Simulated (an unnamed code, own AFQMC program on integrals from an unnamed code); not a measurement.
# Al₂H₂ (singlet): quantum Monte Carlo beside coupled cluster, 6-31G

How near does AFQMC come to the top of the ladder for Al₂H₂ (singlet)?

The runs use the unnamed code, Gaussian basis, and an in-house AFQMC program on its integrals; all values are calculated; 6-31G, frozen cores.

The runs, in order: Full CI; PBE (unrestricted); r2SCAN (unrestricted); PBE0 (unrestricted); B3LYP (unrestricted); wB97M-V (unrestricted); B2PLYP (unrestricted); CCSD(T) on RHF; Full CI; CCSDT(Q) on RHF; CCSDTQ on RHF; CCSD(T) on RHF; CCSD(T) on RHF; PBE (unrestricted); r2SCAN (unrestricted); PBE0 (unrestricted); B3LYP (unrestricted); wB97M-V (unrestricted); B2PLYP (unrestricted); Phaseless AFQMC, CISD trial on RHF; Phaseless AFQMC, single-determinant trial on RHF; Free-projection AFQMC, CISD trial on RHF; Phaseless AFQMC, first-order trial on RHF; Free-projection AFQMC, single-determinant trial on RHF; UHF; CCSD(T) on UHF; CCSDT(Q) on UHF; CCSDTQ on UHF; Phaseless AFQMC, CISD trial on UHF; Phaseless AFQMC, single-determinant trial on UHF; Free-projection AFQMC, CISD trial on UHF; Free-projection AFQMC, single-determinant trial on UHF.

3 further runs of the same task are left out: 3 that didn't finish.

### Step 1. The geometry

The geometry is a PBE0/def2-TZVP stationary point (not a proven minimum).

4 atoms, charge 0, spin multiplicity 1.

Atoms are counted from 1 here; the program's logs count them from 0.

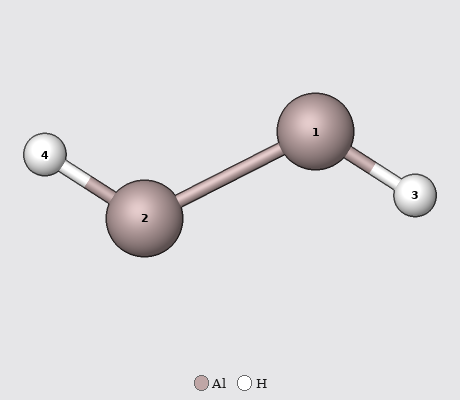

The structure; aluminium light grey, hydrogen white; atoms are numbered from 1 in the order of the file.

### Step 2. Full CI

in.yaml

```yaml
crystal:
  periodic: [false, false, false]
  atoms:
    - {symbol: Al, position_ang: [0.000000, -0.153504, 1.308389]}
    - {symbol: Al, position_ang: [0.000000, 0.153504, -1.308389]}
    - {symbol: H, position_ang: [0.000000, 1.143898, 2.282516]}
    - {symbol: H, position_ang: [0.000000, -1.143898, -2.282516]}
basis:
  gaussian: {orbitals: 6-31G}
correlation: {method: fci, electrons: outside_noble_gas}
```

The run is started by

```bash
$ dft run in.yaml --threads 1 --pin off --events-out ev --progress --plain --max-ram 1843MiB
```

Log, shortened:

```text
Functional definition: HF
  name "HF"
  cite "Fock, Z. Phys. 61, 126 (1930) doi:10.1007/BF01340294"
  parent pbe
[...]
611 factors; integrals over basis functions are off by at most 1.9e-7 eV
[...]
mean field -13193.70112033 eV, -484.8595731604 hartree, gradient 2.0e-6 eV, S^2 0.000000; 0 other end points of the search recorded, 0 dependent functions left out; unrestricted orbitals would lower it
[...]
10 core orbitals not correlated: weight in the atoms' cores, before any rotation towards them, 1.000 or more for the frozen orbitals, at most 0.000 for the correlated occupied ones
reference -13193.70112033 eV, -484.8595731604 hartree; 4, 4 occupied and 16, 16 virtual orbitals, 611 factors
state -13196.50858379 eV, -484.9627455396 hartree
Total energy: -13196.50858379 eV, -484.9627455396 hartree
```

Run time: 30 s. Hardware: 1 thread of Intel Xeon 6975P-C (Granite Rapids), shared host; peak memory 0.59 GiB.

From the report: 5,883,561 determinants, symmetry Ag.

### Step 3. PBE (unrestricted)

in.yaml: that of step 2 with these lines changed.

```diff
@@ -9,2 +9,4 @@
   gaussian: {orbitals: 6-31G}
-correlation: {method: fci, electrons: outside_noble_gas}
+magnetization: {spin_polarized: true, initial_magnetization: 0}
+hamiltonian: {xc: {name: PBE}}
+output: {orbitals: {seedname: orbitals}}
```

Launched as before.

Log, shortened:

```text
Functional definition: PBE
  name "PBE"
  cite "Perdew, Burke & Ernzerhof, Phys. Rev. Lett. 77, 3865 (1996) doi:10.1103/PhysRevLett.77.3865"
  parent pbe
[...]
340 factors; integrals over basis functions are off by at most 1.5e-4 eV
[...]
mean field -13215.20153944 eV, -485.6496989891 hartree, gradient 7.8e-6 eV, S^2 0.000000; 5 other end points of the search recorded, 0 dependent functions left out
reference -13215.20157917 eV, -485.6497004493 hartree; 14, 14 occupied and 16, 16 virtual orbitals, 340 factors
Total energy: -13215.20157917 eV, -485.6497004493 hartree
```

Wall time 1.5 s (1 thread of Intel Xeon 6975P-C (Granite Rapids), shared host).

From the report: ⟨S²⟩ of the determinant 0.000 (pure singlet: 0.00).

### Step 4. r2SCAN (unrestricted)

in.yaml: that of step 3 with these lines changed.

```diff
@@ -10,3 +10,2 @@
 magnetization: {spin_polarized: true, initial_magnetization: 0}
-hamiltonian: {xc: {name: PBE}}
-output: {orbitals: {seedname: orbitals}}
+hamiltonian: {xc: {name: r2SCAN}}
```

Launched as before.

Log, shortened:

```text
Functional definition: r2SCAN
  name "r2SCAN"
  cite "Furness, Kaplan, Ning, Perdew & Sun, J. Phys. Chem. Lett. 11, 8208 (2020) doi:10.1021/acs.jpclett.0c02405"
  cite "Furness, Kaplan, Ning, Perdew & Sun, J. Phys. Chem. Lett. 11, 9248 (2020) doi:10.1021/acs.jpclett.0c03077"
  parent r2scan
[...]
340 factors; integrals over basis functions are off by at most 1.5e-4 eV
[...]
mean field -13221.02050984 eV, -485.8635422071 hartree, gradient 2.0e-6 eV, S^2 0.271093; 9 other end points of the search recorded, 0 dependent functions left out
reference -13221.02052741 eV, -485.8635428527 hartree; 14, 14 occupied and 16, 16 virtual orbitals, 340 factors
Total energy: -13221.02052741 eV, -485.8635428527 hartree
```

Wall time 6.5 s (1 thread of Intel Xeon 6975P-C (Granite Rapids), shared host).

From the report: ⟨S²⟩ of the determinant 0.271 (pure singlet: 0.00).

### Step 5. PBE0 (unrestricted)

in.yaml: that of step 4 with these lines changed.

```diff
@@ -10,2 +10,3 @@
 magnetization: {spin_polarized: true, initial_magnetization: 0}
-hamiltonian: {xc: {name: r2SCAN}}
+hamiltonian: {xc: {name: PBE0}}
+output: {orbitals: {seedname: orbitals}}
```

Same command.

Log, shortened:

```text
Functional definition: PBE0
  name "PBE0"
  cite "Adamo & Barone, J. Chem. Phys. 110, 6158 (1999) doi:10.1063/1.478522"
  cite "Perdew, Burke & Ernzerhof, Phys. Rev. Lett. 77, 3865 (1996) doi:10.1103/PhysRevLett.77.3865"
  parent pbe
[...]
340 factors; integrals over basis functions are off by at most 1.5e-4 eV
[...]
mean field -13216.37036902 eV, -485.6926526839 hartree, gradient 6.7e-6 eV, S^2 0.067082; 5 other end points of the search recorded, 0 dependent functions left out
reference -13216.37039939 eV, -485.6926538000 hartree; 14, 14 occupied and 16, 16 virtual orbitals, 340 factors
Total energy: -13216.37039939 eV, -485.6926538000 hartree
```

Run time: 2.1 s. Hardware: 1 thread of Intel Xeon 6975P-C (Granite Rapids), shared host.

From the report: ⟨S²⟩ of the determinant 0.067 (pure singlet: 0.00).

### Step 6. B3LYP (unrestricted)

in.yaml: that of step 5 with these lines changed.

```diff
@@ -10,3 +10,2 @@
 magnetization: {spin_polarized: true, initial_magnetization: 0}
-hamiltonian: {xc: {name: PBE0}}
-output: {orbitals: {seedname: orbitals}}
+hamiltonian: {xc: {name: B3LYP}}
```

Same command.

Log, shortened:

```text
Functional definition: B3LYP
  name "B3LYP"
  cite "Stephens, Devlin, Chabalowski & Frisch, J. Phys. Chem. 98, 11623 (1994) doi:10.1021/j100096a001"
  cite "Becke, Phys. Rev. A 38, 3098 (1988) doi:10.1103/PhysRevA.38.3098"
  cite "Lee, Yang & Parr, Phys. Rev. B 37, 785 (1988) doi:10.1103/PhysRevB.37.785"
  cite "Vosko, Wilk & Nusair, Can. J. Phys. 58, 1200 (1980) doi:10.1139/p80-159"
[...]
340 factors; integrals over basis functions are off by at most 1.5e-4 eV
[...]
mean field -13223.97736771 eV, -485.9722047297 hartree, gradient 9.7e-6 eV, S^2 0.000000; 2 other end points of the search recorded, 0 dependent functions left out
reference -13223.97759824 eV, -485.9722132012 hartree; 14, 14 occupied and 16, 16 virtual orbitals, 340 factors
Total energy: -13223.97759824 eV, -485.9722132012 hartree
```

Run time: 1.1 s. Hardware: 1 thread of Intel Xeon 6975P-C (Granite Rapids), shared host.

From the report: ⟨S²⟩ of the determinant 0.000 (pure singlet: 0.00).

### Step 7. wB97M-V (unrestricted)

in.yaml: that of step 6 with these lines changed.

```diff
@@ -10,2 +10,3 @@
 magnetization: {spin_polarized: true, initial_magnetization: 0}
-hamiltonian: {xc: {name: B3LYP}}
+hamiltonian: {xc: {name: wB97M-V}}
+output: {orbitals: {seedname: orbitals}}
```

Launched as before.

Log, shortened:

```text
Functional definition: wB97M-V
  name "wB97M-V"
  cite "Mardirossian & Head-Gordon, J. Chem. Phys. 144, 214110 (2016) doi:10.1063/1.4952647"
  cite "Becke, J. Chem. Phys. 107, 8554 (1997) doi:10.1063/1.475007"
  cite "Vydrov & Van Voorhis, J. Chem. Phys. 133, 244103 (2010) doi:10.1063/1.3521275"
  # Of w^i u^j: cxij and so on, Table III.
[...]
  gx(w, u) = 1 - cx + cx01*u + cx10*w
[...]
340 factors; integrals over basis functions are off by at most 1.5e-4 eV
164 factors; integrals over basis functions are off by at most 4.4e-6 eV
[...]
mean field -13221.54062784 eV, -485.8826561912 hartree, gradient 2.5e-6 eV, S^2 0.000000; 2 other end points of the search recorded, 0 dependent functions left out
reference -13221.54067566 eV, -485.8826579483 hartree; 14, 14 occupied and 16, 16 virtual orbitals, 340 factors
Total energy: -13221.54067566 eV, -485.8826579483 hartree
```

Wall time 4.2 s (1 thread of Intel Xeon 6975P-C (Granite Rapids), shared host).

From the report: ⟨S²⟩ of the determinant 0.000 (pure singlet: 0.00).

### Step 8. B2PLYP (unrestricted)

in.yaml: that of step 7 with these lines changed.

```diff
@@ -10,3 +10,3 @@
 magnetization: {spin_polarized: true, initial_magnetization: 0}
-hamiltonian: {xc: {name: wB97M-V}}
-output: {orbitals: {seedname: orbitals}}
+hamiltonian: {xc: {name: B2PLYP}}
+correlation: {electrons: outside_noble_gas}
```

Launched as before.

Log, shortened:

```text
Functional definition: B2PLYP
  name "B2PLYP"
  cite "Grimme, J. Chem. Phys. 124, 034108 (2006) doi:10.1063/1.2148954"
  cite "Becke, Phys. Rev. A 38, 3098 (1988) doi:10.1103/PhysRevA.38.3098"
  cite "Lee, Yang & Parr, Phys. Rev. B 37, 785 (1988) doi:10.1103/PhysRevB.37.785"
[...]
340 factors; integrals over basis functions are off by at most 1.5e-4 eV
[...]
mean field -13214.84899036 eV, -485.6367430494 hartree, gradient 2.8e-6 eV, S^2 0.276504; 6 other end points of the search recorded, 0 dependent functions left out
10 core orbitals not correlated: weight in the atoms' cores, before any rotation towards them, 1.000 or more for the frozen orbitals, at most 0.000 for the correlated occupied ones
reference -13214.84913713 eV, -485.6367484431 hartree; 4, 4 occupied and 16, 16 virtual orbitals, 340 factors
second order -2.25562476 eV of doubles, -0.00000000 eV of singles
Total energy: -13215.45815582 eV, -485.6591294670 hartree
```

It took 1.8 s on 1 thread of Intel Xeon 6975P-C (Granite Rapids), shared host.

From the report: ⟨S²⟩ of the determinant 0.277 (pure singlet: 0.00).

### Step 9. CCSD(T) on RHF

in.yaml: that of step 8 with these lines changed.

```diff
@@ -9,4 +9,3 @@
   gaussian: {orbitals: 6-31G}
-magnetization: {spin_polarized: true, initial_magnetization: 0}
-hamiltonian: {xc: {name: B2PLYP}}
-correlation: {electrons: outside_noble_gas}
+magnetization: {spin_polarized: false}
+correlation: {method: ccsd_t, electrons: outside_noble_gas, hamiltonian_folder: ham}
```

Launched as before.

Log, shortened:

```text
Functional definition: HF
  name "HF"
  cite "Fock, Z. Phys. 61, 126 (1930) doi:10.1007/BF01340294"
  parent pbe
[...]
340 factors; integrals over basis functions are off by at most 1.5e-4 eV
[...]
mean field -13193.70104893 eV, -484.8595705364 hartree, gradient 2.1e-6 eV, S^2 0.000000; 1 other end points of the search recorded, 0 dependent functions left out; unrestricted orbitals would lower it
[...]
reference -13193.70104893 eV, -484.8595705364 hartree; 4, 4 occupied and 16, 16 virtual orbitals, 340 factors
second order -1.83904905 eV of doubles, -0.00000000 eV of singles
cycle   1  -2.70234437 eV  change    5.1e-4 eV  update   8.1e-4
[...]
cycle   7  -2.70190067 eV  change   -5.0e-6 eV  update   2.0e-6
perturbative correction -0.06957428 eV, -0.0025568078 hartree
Total energy: -13196.47252388 eV, -484.9614203624 hartree
```

Run time: 0.36 s. Hardware: 1 thread of Intel Xeon 6975P-C (Granite Rapids), shared host.

From the report: correlation -2.7715 eV; T1 0.030; largest double amplitude 0.24.

This run also writes the integrals to the folder ham.

### Step 10. Full CI

in.yaml

```yaml
hamiltonian:
  integrals:
    folder: ../ham
correlation: {method: fci}
```

Same command.

Log:

```text
Functional definition: HF
  name "HF"
  cite "Fock, Z. Phys. 61, 126 (1930) doi:10.1007/BF01340294"
  parent pbe
  exchange = exact_x
  correlation = 0
reference -13193.70104893 eV, -484.8595705364 hartree; 4, 4 occupied and 16, 16 virtual orbitals, 340 factors
state -13196.50850614 eV, -484.9627426858 hartree
Total energy: -13196.50850614 eV, -484.9627426858 hartree
```

Wall time 32 s (1 thread of Intel Xeon 6975P-C (Granite Rapids), shared host); peak memory 0.59 GiB.

From the report: 5,883,561 determinants.

### Step 11. CCSDT(Q) on RHF

in.yaml

```yaml
crystal:
  periodic: [false, false, false]
  atoms:
    - {symbol: Al, position_ang: [0.000000, -0.153504, 1.308389]}
    - {symbol: Al, position_ang: [0.000000, 0.153504, -1.308389]}
    - {symbol: H, position_ang: [0.000000, 1.143898, 2.282516]}
    - {symbol: H, position_ang: [0.000000, -1.143898, -2.282516]}
basis:
  gaussian: {orbitals: 6-31G}
magnetization: {spin_polarized: false}
correlation: {method: ccsdt_q, electrons: outside_noble_gas}
```

Same command.

Log, shortened:

```text
Functional definition: HF
  name "HF"
  cite "Fock, Z. Phys. 61, 126 (1930) doi:10.1007/BF01340294"
  parent pbe
[...]
611 factors; integrals over basis functions are off by at most 1.9e-7 eV
[...]
mean field -13193.70112033 eV, -484.8595731604 hartree, gradient 2.0e-6 eV, S^2 0.000000; 1 other end points of the search recorded, 0 dependent functions left out; unrestricted orbitals would lower it
[...]
reference -13193.70112033 eV, -484.8595731604 hartree; 4, 4 occupied and 16, 16 virtual orbitals, 611 factors
second order -1.83908180 eV of doubles, -0.00000000 eV of singles
cycle   1  -2.34101152 eV  change   -5.0e-1 eV  update   9.7e-2
[...]
cycle  16  -2.79917833 eV  change    6.8e-7 eV  update   8.8e-7
perturbative correction -0.00645398 eV, -0.0002371794 hartree
Total energy: -13196.50675265 eV, -484.9626782462 hartree
```

Run time: 0.66 s. Hardware: 1 thread of Intel Xeon 6975P-C (Granite Rapids), shared host.

From the report: correlation -2.8056 eV; T1 0.031; largest double amplitude 0.26.

### Step 12. CCSDTQ on RHF

in.yaml: that of step 11 with these lines changed.

```diff
@@ -10,2 +10,2 @@
 magnetization: {spin_polarized: false}
-correlation: {method: ccsdt_q, electrons: outside_noble_gas}
+correlation: {method: ccsdtq, electrons: outside_noble_gas}
```

Launched as before.

Log, shortened:

```text
Functional definition: HF
  name "HF"
  cite "Fock, Z. Phys. 61, 126 (1930) doi:10.1007/BF01340294"
  parent pbe
[...]
611 factors; integrals over basis functions are off by at most 1.9e-7 eV
[...]
mean field -13193.70112033 eV, -484.8595731604 hartree, gradient 2.0e-6 eV, S^2 0.000000; 1 other end points of the search recorded, 0 dependent functions left out; unrestricted orbitals would lower it
[...]
10 core orbitals not correlated: weight in the atoms' cores, before any rotation towards them, 1.000 or more for the frozen orbitals, at most 0.000 for the correlated occupied ones
reference -13193.70112033 eV, -484.8595731604 hartree; 4, 4 occupied and 16, 16 virtual orbitals, 611 factors
second order -1.83908180 eV of doubles, -0.00000000 eV of singles
cycle   1  -2.34101167 eV  change   -5.0e-1 eV  update   9.7e-2
[...]
cycle  18  -2.80721132 eV  change    1.7e-7 eV  update   7.9e-7
Total energy: -13196.50833166 eV, -484.9627362738 hartree
```

It took 3.4 s on 1 thread of Intel Xeon 6975P-C (Granite Rapids), shared host.

From the report: correlation -2.8072 eV; T1 0.031; largest double amplitude 0.26.

### Step 13. CCSD(T) on RHF

in.yaml: that of step 12 with these lines changed.

```diff
@@ -8,4 +8,4 @@
 basis:
-  gaussian: {orbitals: 6-31G}
+  gaussian: {orbitals: def2-TZVPP}
 magnetization: {spin_polarized: false}
-correlation: {method: ccsdtq, electrons: outside_noble_gas}
+correlation: {method: ccsd_t, electrons: outside_noble_gas}
```

Launched as before.

Log, shortened:

```text
Functional definition: HF
  name "HF"
  cite "Fock, Z. Phys. 61, 126 (1930) doi:10.1007/BF01340294"
  parent pbe
[...]
670 factors; integrals over basis functions are off by at most 7.1e-4 eV
[...]
mean field -13195.46224352 eV, -484.9242932439 hartree, gradient 3.5e-6 eV, S^2 0.000000; 1 other end points of the search recorded, 0 dependent functions left out; unrestricted orbitals would lower it
[...]
reference -13195.46224352 eV, -484.9242932439 hartree; 4, 4 occupied and 98, 98 virtual orbitals, 670 factors
second order -3.80726827 eV of doubles, -0.00000000 eV of singles
cycle   1  -4.78662475 eV  change   -2.4e-1 eV  update   2.8e-2
[...]
cycle  10  -4.80496117 eV  change    4.4e-6 eV  update   5.3e-6
perturbative correction -0.20005444 eV, -0.0073518652 hartree
Total energy: -13200.46725914 eV, -485.1082241752 hartree
```

Run time: 3 s. Hardware: 1 thread of Intel Xeon 6975P-C (Granite Rapids), shared host; peak memory 0.4 GiB.

From the report: correlation -5.0050 eV; T1 0.024; largest double amplitude 0.20.

### Step 14. CCSD(T) on RHF

in.yaml: that of step 13 with these lines changed.

```diff
@@ -8,3 +8,3 @@
 basis:
-  gaussian: {orbitals: def2-TZVPP}
+  gaussian: {orbitals: "def2-QZVPP.json"}
 magnetization: {spin_polarized: false}
```

Same command.

Log, shortened:

```text
Functional definition: HF
  name "HF"
  cite "Fock, Z. Phys. 61, 126 (1930) doi:10.1007/BF01340294"
  parent pbe
[...]
1164 factors; integrals over basis functions are off by at most 8.9e-4 eV
[...]
mean field -13195.82209825 eV, -484.9375176614 hartree, gradient 8.7e-6 eV, S^2 0.000000; 1 other end points of the search recorded, 0 dependent functions left out; unrestricted orbitals would lower it
[...]
reference -13195.82209825 eV, -484.9375176614 hartree; 4, 4 occupied and 186, 186 virtual orbitals, 1164 factors
second order -4.07013247 eV of doubles, -0.00000000 eV of singles
cycle   1  -4.94197140 eV  change   -3.0e-1 eV  update   3.5e-2
[...]
cycle  10  -4.97626948 eV  change    3.7e-6 eV  update   5.7e-6
perturbative correction -0.22059982 eV, -0.0081068937 hartree
Total energy: -13201.01896755 eV, -485.1284990854 hartree
```

It took 16 s on 1 thread of Intel Xeon 6975P-C (Granite Rapids), shared host; peak memory 1.5 GiB.

From the report: correlation -5.1969 eV; T1 0.025; largest double amplitude 0.19.

### Step 15. PBE (unrestricted)

in.yaml: that of step 14 with these lines changed.

```diff
@@ -8,4 +8,5 @@
 basis:
-  gaussian: {orbitals: "def2-QZVPP.json"}
-magnetization: {spin_polarized: false}
-correlation: {method: ccsd_t, electrons: outside_noble_gas}
+  gaussian: {orbitals: def2-TZVP}
+magnetization: {spin_polarized: true, initial_magnetization: 0}
+hamiltonian: {xc: {name: PBE}}
+output: {orbitals: {seedname: orbitals}}
```

The command is unchanged.

Log, shortened:

```text
Functional definition: PBE
  name "PBE"
  cite "Perdew, Burke & Ernzerhof, Phys. Rev. Lett. 77, 3865 (1996) doi:10.1103/PhysRevLett.77.3865"
  parent pbe
[...]
606 factors; their error is unknown
[...]
mean field -13216.86804774 eV, -485.7109420395 hartree, gradient 2.7e-6 eV, S^2 0.000000; 6 other end points of the search recorded, 0 dependent functions left out
reference -13216.86808606 eV, -485.7109434478 hartree; 14, 14 occupied and 72, 72 virtual orbitals, 606 factors
Total energy: -13216.86808606 eV, -485.7109434478 hartree
```

It took 3.7 s on 1 thread of Intel Xeon 6975P-C (Granite Rapids), shared host.

From the report: ⟨S²⟩ of the determinant 0.000 (pure singlet: 0.00).

### Step 16. r2SCAN (unrestricted)

in.yaml: that of step 15 with these lines changed.

```diff
@@ -10,3 +10,2 @@
 magnetization: {spin_polarized: true, initial_magnetization: 0}
-hamiltonian: {xc: {name: PBE}}
-output: {orbitals: {seedname: orbitals}}
+hamiltonian: {xc: {name: r2SCAN}}
```

Launched as before.

Log, shortened:

```text
Functional definition: r2SCAN
  name "r2SCAN"
  cite "Furness, Kaplan, Ning, Perdew & Sun, J. Phys. Chem. Lett. 11, 8208 (2020) doi:10.1021/acs.jpclett.0c02405"
  cite "Furness, Kaplan, Ning, Perdew & Sun, J. Phys. Chem. Lett. 11, 9248 (2020) doi:10.1021/acs.jpclett.0c03077"
  parent r2scan
[...]
606 factors; their error is unknown
[...]
mean field -13222.63357730 eV, -485.9228213428 hartree, gradient 4.8e-6 eV, S^2 0.401763; 9 other end points of the search recorded, 0 dependent functions left out
reference -13222.63359350 eV, -485.9228219381 hartree; 14, 14 occupied and 72, 72 virtual orbitals, 606 factors
Total energy: -13222.63359350 eV, -485.9228219381 hartree
```

It took 14 s on 1 thread of Intel Xeon 6975P-C (Granite Rapids), shared host.

From the report: ⟨S²⟩ of the determinant 0.402 (pure singlet: 0.00).

### Step 17. PBE0 (unrestricted)

in.yaml: that of step 16 with these lines changed.

```diff
@@ -10,2 +10,3 @@
 magnetization: {spin_polarized: true, initial_magnetization: 0}
-hamiltonian: {xc: {name: r2SCAN}}
+hamiltonian: {xc: {name: PBE0}}
+output: {orbitals: {seedname: orbitals}}
```

Same command.

Log, shortened:

```text
Functional definition: PBE0
  name "PBE0"
  cite "Adamo & Barone, J. Chem. Phys. 110, 6158 (1999) doi:10.1063/1.478522"
  cite "Perdew, Burke & Ernzerhof, Phys. Rev. Lett. 77, 3865 (1996) doi:10.1103/PhysRevLett.77.3865"
  parent pbe
[...]
646 factors; their error is unknown
[...]
mean field -13217.99115617 eV, -485.7522155129 hartree, gradient 2.6e-6 eV, S^2 0.125291; 8 other end points of the search recorded, 0 dependent functions left out
reference -13217.99118547 eV, -485.7522165897 hartree; 14, 14 occupied and 72, 72 virtual orbitals, 646 factors
Total energy: -13217.99118547 eV, -485.7522165897 hartree
```

It took 8 s on 1 thread of Intel Xeon 6975P-C (Granite Rapids), shared host.

From the report: ⟨S²⟩ of the determinant 0.125 (pure singlet: 0.00).

[end of part 1 of 3]
